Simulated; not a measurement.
# H_i (bond centre, by P) (+1) in a 54-atom cell of BP (F-43m), part 2 of 2

How does the lattice of BP (F-43m) respond to H_i (bond centre, by P) at charge +1, and which states lie at the filling edge? The model is a cell of 54 host atoms with 1 H put in.

Plane-wave PAW DFT, r2SCAN; relaxation and single points of a defect supercell at fixed charge in a uniform background.

So far: Set-up; Geometry, r2SCAN.

## Step 3: Single point

Level of this step: plane-wave PAW DFT, r2SCAN; single point of a charged defect supercell on the structure relaxed with r2SCAN.

This run also reports how far each state near the gap is spread.

The input, qp1.point/input.yaml:

```yaml
crystal:
  checkpoint: "../qp1.relax.run"
  host: checkpoint
total_charge: 1
basis:
  ecutwfc: 500
  xc_grid: 2
hamiltonian:
  xc: r2scan
kpoints:
  mp_grid: { grid: [2, 2, 2], shift: [0.5, 0.5, 0.5] }
scf:
  occupations: { method: fixed }
  max_iter: 60
output:
  forces: true
  eigenvalues: true
  charged_corrections:
    epsilon: 9.31
    static_epsilon: 9.42
    defect_position: [0.291667, 0.625, 0.625]
  eigenstates: { localisation: true }
  populations: true
  band_densities: [{ bands: [v1, v1] }, { bands: [c1, c1] }]
  write_density: true
  write_potential: true
  volumetric_format: npy
checkpoint:
  read: "../qp1.relax.run"
  write: "../qp1.point.run"
  compress: false
  write_wavefunctions: false
  write_every: 100000
```

Command:

```
> dft run input.yaml --threads 4 --pin off --max-ram 7536MiB --backend cpu --events-out ev --progress --plain --runs-dir out
```

Numbers of over 12 decimals in the logs are rounded to 6 here.

What it wrote:

```text
[...]
crystal.checkpoint: the structure is that of <dir>, a `relax` run, at its step 16: its result, under r2scan at a charge of 1 e; 55 atoms read, 0 with a starting moment; crystal.structure_sha256 for this input is
[...]
Crystal: 55 atoms, lattice volume = 630.197 Å³
Basis set: ecut = 500 eV, 16049 PW (Γ), exchange–correlation on 144×144×144 points (8 copies of the dense FFT grid, shifted against one another)
Bands: 163, of which v1, the nominal top of the filled ones, is band 108 counted from 1 (107 counted from 0)
Symmetry: 1 space group operations
[...]
k-points: 4 of 8 (time reversal used)
[...]
SCF iter   1: F=—  HF=-24773.963748 eV  |F-HF|=—  |Δ(HF+E_count)|=         —  Δρ=5.41e-7  dr2=1.43e-9  dr2_τ=6.46e-11  ethr=2.10e-12  ⟨swp⟩=3.0  Hψ=1527  notcnv=0
[...]
SCF iter   2: F=-24773.963748 eV  HF=-24773.963748 eV  |F-HF|=3.57e-10  |Δ(HF+E_count)|=  5.49e-10  Δρ=3.12e-7  dr2=4.09e-10  dr2_τ=1.57e-11  ethr=1.00e-12  ⟨swp⟩=7.5  Hψ=2832  notcnv=0
SCF 1 converged in 2 iterations: F = -24773.963748 eV  dr2 = 4.09e-10
[...]
SCF converged after 2 iterations
Free energy (F): -24773.963748 eV
[...]
Internal energy: -24773.963748 eV  (E = F + TS)
E sigma→0 (E₀):  -24773.963748 eV
Fermi energy:    9.005666 eV
[...]
--- Forces (eV/Å), atoms counted from 1 ---
  atom   1  B     -0.00021940     0.00094961     0.00069057
  atom   2  P     -0.00045053     0.00011783    -0.00087645
  [... 7 atoms left out ...]
  atom  10  P      0.00302603     0.00275465     0.00393927
  [... 1 atom left out ...]
  atom  12  P     -0.00526693    -0.00472327     0.00149580
  [... 3 atoms left out ...]
  atom  16  P     -0.00340048     0.00167638    -0.00356030
  atom  17  B      0.00293957    -0.00086563    -0.00019521
  [... 10 atoms left out ...]
  atom  28  P      0.00096433     0.00281579     0.00226000
  atom  29  B     -0.00010573     0.00084526     0.00161658
  [... 3 atoms left out ...]
  atom  33  B      0.00137485     0.00265714    -0.00056241
  [... 1 atom left out ...]
  atom  35  B     -0.00054560     0.00064098     0.00148955
  [... 11 atoms left out ...]
  atom  47  B     -0.00090831    -0.00067689    -0.00022265
  [... 7 atoms left out ...]
  atom  55  H      0.00580602     0.00006956    -0.00090151
  max |Σ_I F_I| component: 3.90e-3 eV/Å
--- Charged-cell corrections in eV (Makov–Payne, q = +1.000 e, ε = 9.310 of the electrons, 9.420 with the ions) ---
[...]
E_corr1          = +0.260527  (monopole, q²α_M/2εL)
  F Makov-Payne    = n/a  (the rows are of the electrons' constant alone; dft place-levels tells what screens the charge)
[...]
--- Band table (eV) ---
[...]
[... further k-points left out ...]
--- Löwdin populations: 55 sites ---
  site symbol       q [e]
     0      B      3.6791
     1      P      4.2318
  [... 7 atoms left out ...]
     9      P      4.1042
  [... 1 atom left out ...]
    11      P      4.2264
  [... 3 atoms left out ...]
    15      P      4.2264
    16      B      3.6922
  [... 10 atoms left out ...]
    27      P      4.2095
    28      B      3.6938
  [... 3 atoms left out ...]
    32      B      3.6932
  [... 1 atom left out ...]
    34      B      3.5093
  [... 11 atoms left out ...]
    46      B      3.6800
  [... 7 atoms left out ...]
    54      H      0.9291
  spilling = 0.008445 (of n_electrons = 216.000000)
--- Band densities, each state counted as filled ---
  window                                       electrons  max residual (eV)  cut levels
  bands: [v1, v1]                               2.000000             3.3e-9           0
  bands: [c1, c1]                               2.000000             1.4e-5           0
```

The job ended after 27 s (4 threads of Arm Neoverse V1, shared host; peak memory 2.6 GiB; 1.8 min of CPU time).

States next to the filling edge at the first k-point, on the run's own zero (eigenstates.tsv). The participation number counts the atoms that a state is spread over, of 55; bands count from 0.

```
spin  band  energy (eV)  occupation  participation  largest share on  share
both   102        7.739        2.00           46.8               B51   0.03
both   103        8.055        2.00           52.9               B45   0.03
both   104        8.057        2.00           53.0                B3   0.03
both   105        8.236        2.00           52.5                B9   0.03
both   106        9.004        2.00           52.8                B1   0.02
both   107        9.006        2.00           52.7               B27   0.02
both   108       10.435        0.00           14.8               P10   0.20
both   109       11.072        0.00           53.8               P10   0.03
both   110       11.102        0.00           53.9               P10   0.02
both   111       11.135        0.00           43.7               B35   0.07
both   112       11.430        0.00           51.9               B17   0.03
```

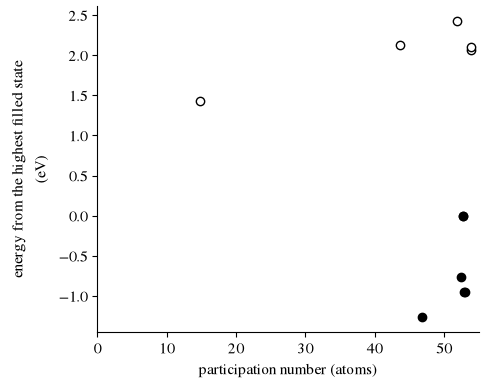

States next to the filling edge at the first k-point: energy against spread. Filled marks are occupied, open marks empty.

Under r2SCAN at the first k-point of a 2×2×2 shifted mesh, the highest filled state is spread over 53 of 55 atoms, and the lowest empty one, 1.43 eV above it, is spread over 15 of 55 atoms.

Valence electrons by atom (Löwdin), nearest atoms first, with the excess over far atoms of the same element, which can also hold differences between inequivalent host sites (the log counts sites from 0):

```
atom  distance from the centre (Å)  electrons  excess
 H55                          0.53      0.929       -
 B35                          1.26      3.509  -0.169
 P10                          1.28      4.104  -0.125
 P12                          2.50      4.226  -0.003
 B17                          2.50      3.692   0.014
 P16                          2.51      4.226  -0.003
 B29                          2.53      3.694   0.015
 B33                          2.54      3.693   0.015
```

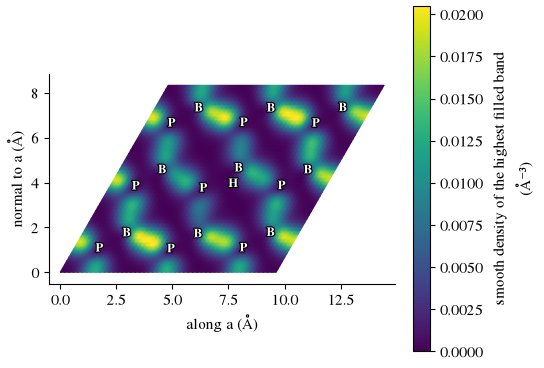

Smooth density of the highest filled band in the ac plane at fractional y = 0.625, through the centre, with atoms of P and B and H within 0.45 Å of it.

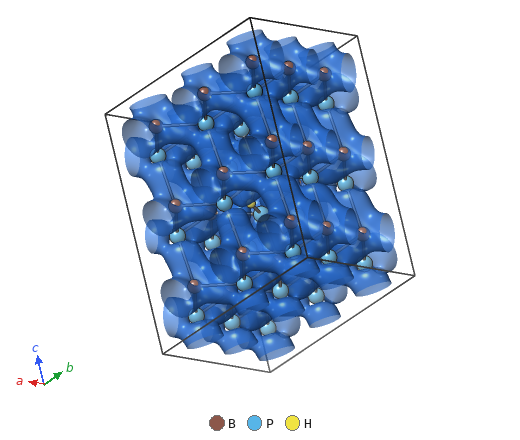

Surface of smooth density of the highest filled band = 0.0047 Å⁻³, which holds about 70 % of the integral of its size.

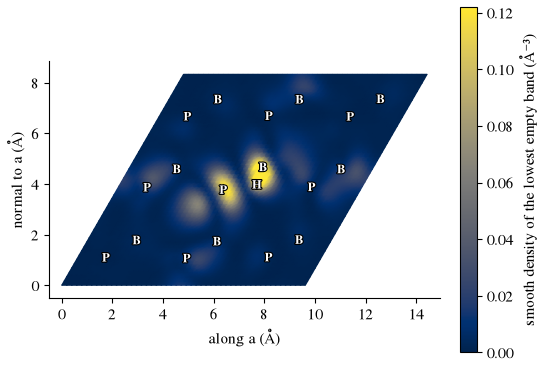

Smooth density of the lowest empty band in the ac plane at fractional y = 0.625, through the centre, with atoms of P and B and H within 0.45 Å of it.

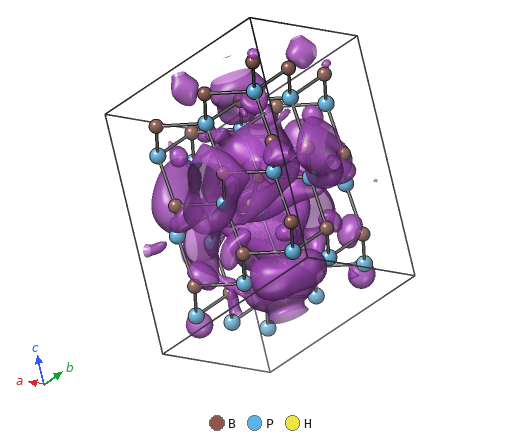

Surface of smooth density of the lowest empty band = 0.0033 Å⁻³, which holds about 70 % of the integral of its size.

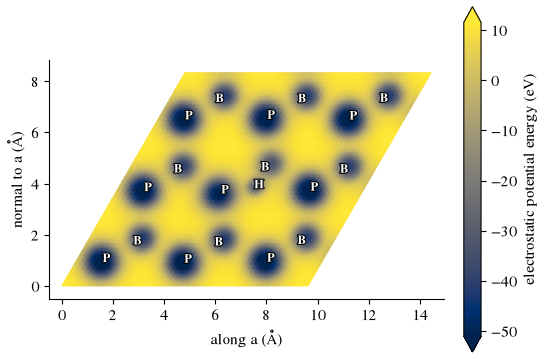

Electrostatic potential energy in the ac plane at fractional y = 0.625, through the centre, with atoms of P and B and H within 0.45 Å of it. With pseudopotentials it is smooth inside the atoms' cores, unlike the true potential.

## Step 4: A twin run

The first relaxation is repeated from another random start, with a change in its input.

The input, qp1.try0/input.yaml:

```yaml
crystal:
  lattice:
    - [0.0, 2.26826757, 2.26826757]
    - [2.26826757, 0.0, 2.26826757]
    - [2.26826757, 2.26826757, 0.0]
  atoms:
    - { symbol: B, position: [0.0, 0.0, 0.0] }
    - { symbol: P, position: [0.75, 0.75, 0.75] }
  supercell: [3, 3, 3]
  defects: [{ interstitial: { symbol: H, position: [0.291667, 0.625, 0.625] } }]
total_charge: 1
basis:
  ecutwfc: 500
  xc_grid: 2
hamiltonian:
  xc: r2scan
kpoints:
  mp_grid: { grid: [2, 2, 2], shift: [0.5, 0.5, 0.5] }
scf:
  occupations: { method: fixed }
  max_iter: 60
output:
  forces: true
  charged_corrections:
    epsilon: 9.31
    static_epsilon: 9.42
    defect_position: [0.291667, 0.625, 0.625]
relax:
  f_tol: 0.02
  max_steps: 40
  random_displacement: { amplitude: 0.2, seed: 5927 }
```

What it wrote:

```text
[...]
Crystal: 55 atoms, lattice volume = 630.197 Å³
Basis set: ecut = 500 eV, 16049 PW (Γ), exchange–correlation on 144×144×144 points (8 copies of the dense FFT grid, shifted against one another)
Bands: 163, of which v1, the nominal top of the filled ones, is band 108 counted from 1 (107 counted from 0)
Symmetry: 1 space group operations
k-points: 4 of 8 (time reversal used)
[...]
SCF iter   1: F=—  HF=-24748.828248 eV  |F-HF|=—  |Δ(HF+E_count)|=         —  Δρ=8.52e-3  dr2=1.16e0  dr2_τ=3.85e0  ethr=1.77e-3  ⟨swp⟩=5.8  Hψ=2320  notcnv=0  defer=211
[...]
SCF iter   3: F=—  HF=-24749.386969 eV  |F-HF|=—  |Δ(HF+E_count)|=   3.02e-2  Δρ=1.33e-3  dr2=8.41e-3  dr2_τ=6.78e-4  ethr=9.19e-5  ⟨swp⟩=4.0  Hψ=912  notcnv=0  defer=104
automatic band count: iteration 3 solves 136 bands in place of 163: the levels show a gap, and the empty bands left out lie too high to hold charge; the band table lists the bands solved (type scf.n_extra_bands for more)
SCF iter   4: F=—  HF=-24749.387612 eV  |F-HF|=—  |Δ(HF+E_count)|=   6.44e-4  Δρ=2.97e-4  dr2=5.20e-4  dr2_τ=4.52e-5  ethr=3.89e-6  ⟨swp⟩=2.2  Hψ=985  notcnv=0  defer=104
[...]
SCF iter   6: F=-24749.387737 eV  HF=-24749.387737 eV  |F-HF|=1.71e-7  |Δ(HF+E_count)|=   1.33e-5  Δρ=1.87e-5  dr2=2.38e-6  dr2_τ=1.40e-7  ethr=4.63e-9  ⟨swp⟩=5.2  Hψ=1864  notcnv=0
SCF 1 converged in 6 iterations: F = -24749.387737 eV  dr2 = 2.38e-6
[...]
relax step   1: F+E_penalty+E_count = -24749.38773701 eV  Δ(F+E_penalty+E_count) = +0.000e0 eV  max|allowed force component| = 8.246e0 eV/Å  Δτ_max = 0.0000 Å  (6 SCF iters, dr2 threshold 1.00e-5 eV, accepted)
[...]
relax step   2: F+E_penalty+E_count = -24768.03892688 eV  Δ(F+E_penalty+E_count) = -1.865e1 eV  max|allowed force component| = 4.356e0 eV/Å  Δτ_max = 0.1949 Å  (6 SCF iters, dr2 threshold 1.00e-4 eV, accepted)
[...]
relax step   5: F+E_penalty+E_count = -24773.96123168 eV  Δ(F+E_penalty+E_count) = -1.743e-2 eV  max|allowed force component| = 5.839e-2 eV/Å  Δτ_max = 0.1769 Å  (5 SCF iters, dr2 threshold 7.31e-6 eV, accepted)
[...]
relax step   8: F+E_penalty+E_count = -24773.96354241 eV  Δ(F+E_penalty+E_count) = -9.466e-5 eV  max|allowed force component| = 1.792e-2 eV/Å  Δτ_max = 0.0332 Å  (5 SCF iters, accepted)
NSCF: frozen V_eff on 4 k-points
[...]
SCF 9 converged in 2 iterations: F = -24773.963542 eV  dr2 = 1.12e-9
[...]
SCF converged after 2 iterations
Free energy (F): -24773.963542 eV
[...]
Internal energy: -24773.963542 eV  (E = F + TS)
E sigma→0 (E₀):  -24773.963542 eV
Fermi energy:    9.005796 eV
[...]
--- Forces (eV/Å), atoms counted from 1 ---
  atom   1  B      0.00077723    -0.00017606     0.00111257
  atom   2  P      0.00440489     0.00214712     0.00259633
  [... 7 atoms left out ...]
  atom  10  P      0.00125212     0.01596638     0.01193528
  [... 1 atom left out ...]
  atom  12  P     -0.00005788     0.00263153     0.00087391
  [... 3 atoms left out ...]
  atom  16  P     -0.00256693    -0.00042588    -0.00078626
  atom  17  B     -0.00167586    -0.00752427    -0.00501109
  [... 10 atoms left out ...]
  atom  28  P      0.00409162     0.00403981     0.00342408
  atom  29  B      0.00320448     0.00173244     0.00302571
  [... 3 atoms left out ...]
  atom  33  B      0.00210216    -0.00139046    -0.00001797
  [... 1 atom left out ...]
  atom  35  B     -0.01794775    -0.00052389    -0.00720866
  [... 15 atoms left out ...]
  atom  51  B     -0.00157063    -0.00218528     0.00152701
  [... 3 atoms left out ...]
  atom  55  H      0.01264219    -0.01452085    -0.00449256
  max |Σ_I F_I| component: 3.99e-3 eV/Å
--- Charged-cell corrections in eV (Makov–Payne, q = +1.000 e, ε = 9.420) ---
[...]
E_corr1          = +0.257485  (monopole, q²α_M/2εL)
[...]
--- Band table (eV) ---
[...]
[... further k-points left out ...]
--- Relaxed structure (8 steps of the walk, 8 accepted, 0 SCFs on fresh bases) ---
  F+E_penalty+E_count = -24773.96354241 eV   max|allowed force component| = 1.792e-2 eV/Å
  atoms:
    - { symbol: B, position: [-0.000915, -0.001086, 0.000646] }
    - { symbol: P, position: [0.248612, 0.248052, 0.249450] }
    [... 7 atoms left out ...]
    - { symbol: P, position: [0.236198, 0.570006, 0.571504] }
    [... 1 atom left out ...]
    - { symbol: P, position: [0.248262, 0.581040, 0.922395] }
    [... 3 atoms left out ...]
    - { symbol: P, position: [0.248104, 0.919952, 0.582107] }
    - { symbol: B, position: [-0.004905, 0.668130, 0.670110] }
    [... 10 atoms left out ...]
    - { symbol: P, position: [0.592079, 0.583097, 0.584651] }
    - { symbol: B, position: [0.331337, 0.325475, 0.666997] }
    [... 3 atoms left out ...]
    - { symbol: B, position: [0.331839, 0.665825, 0.327954] }
    [... 1 atom left out ...]
    - { symbol: B, position: [0.344063, 0.677647, 0.679582] }
    [... 15 atoms left out ...]
    - { symbol: B, position: [0.664891, 0.666687, 0.334829] }
    [... 3 atoms left out ...]
    - { symbol: H, position: [0.359043, 0.586832, 0.607380] }
```

Run time: 3.2 min. Hardware: 4 threads; peak memory 2.7 GiB; 12 min of CPU time.

The change under test: another random start. Keys that steer the run, such as step limits, occupations and the start, can differ too, as the input shows.

The steps of the relaxation:

```
step  energy less that of the first step (eV)  largest force component (eV/Å)
   1                                   0.0000                          8.2455
   2                                 -18.6512                          4.3559
   3                                 -24.2345                          1.1104
   4                                 -24.5561                          0.3353
   5                                 -24.5735                          0.0584
   6                                 -24.5751                          0.0496
   7                                 -24.5757                          0.0169
   8                                 -24.5758                          0.0179
```

The atoms that moved most (Å, from the sites as typed, ahead of the random displacement, the mean shift of all atoms taken out):

```
atom      dx      dy      dz  length
 H55  -0.369   0.335   0.209   0.540
 P10  -0.161  -0.178  -0.174   0.297
 B35   0.173   0.157   0.158   0.282
 P28   0.018   0.065   0.068   0.096
 B29  -0.041  -0.015  -0.057   0.072
 B53   0.035   0.037   0.038   0.063
 B33  -0.032  -0.051  -0.006   0.060
  P4  -0.029  -0.022  -0.036   0.051
```

With the change (another random start) the relaxation ends 0.000 eV above the first, level with it.

## Step 5: Summary of results

| Property | Result |
| --- | --- |
| charge | +1 |
| total moment | none, the run has no spin polarisation |
| energy gained in the first finished relaxation of this state as set up | 7.40 eV, from the start as set up |
| largest displacement from the places given at the start | 0.54 Å |
| neighbours of H55 | B 1.28, P 1.48, P 2.12, B 2.45, B 2.47, P 2.69, P 2.70 Å |
| correction by place-levels, image charge and alignment (r2SCAN) | 0.28 eV |
| highest filled state at the first k-point | spread over 53 of 55 atoms |
| lowest empty state at the first k-point | 1.43 eV above it, spread over 15 of 55 atoms |

At charge +1 the cell relaxes by 7.40 eV from its start (a figure that depends in part on that start) in its first finished relaxation; after the last one (r2SCAN) atoms stand up to 0.54 Å from the places given at the start; at the first k-point the highest filled state is spread over 53 of 55 atoms and the lowest empty one lies 1.43 eV above it. place-levels (r2SCAN) holds charge +1 at 0 μB, and puts (+1/0) at 0.71 eV above the valence top, with a gap of 1.41 eV. The energy fell by 7.402 eV from the randomly displaced start; against the sites as typed, H55 ends farthest off, by 0.54 Å, once the mean shift is taken out. Against a neutral run at the same places, place-levels reads the difference in charge as narrow (1.36 Å where it is widest against the cell, wide from 1.36 Å); the carrier so read can be that of either run. With the change (another random start) the relaxation ends 0.000 eV above the first, level with it. Limits: r2SCAN makes the gap too small and tends to spread out bound carriers.

[Logs are printed without paths, hosts, clocks, repeated set-up lines and the standing remarks that a program may print on its own settings, such as how far it seeks lower states.]

[Hosts, paths, dates, database ids (printed as entryN), source tags and the programs' standing remarks are cut or masked in the printed files.]

[A defect's name tells the site on which it was built; relaxed atoms can leave that site.]

[For some hosts the program warned that the k-mesh of the response run may be too coarse for force constants and the static dielectric constant; such warnings are not shown here.]
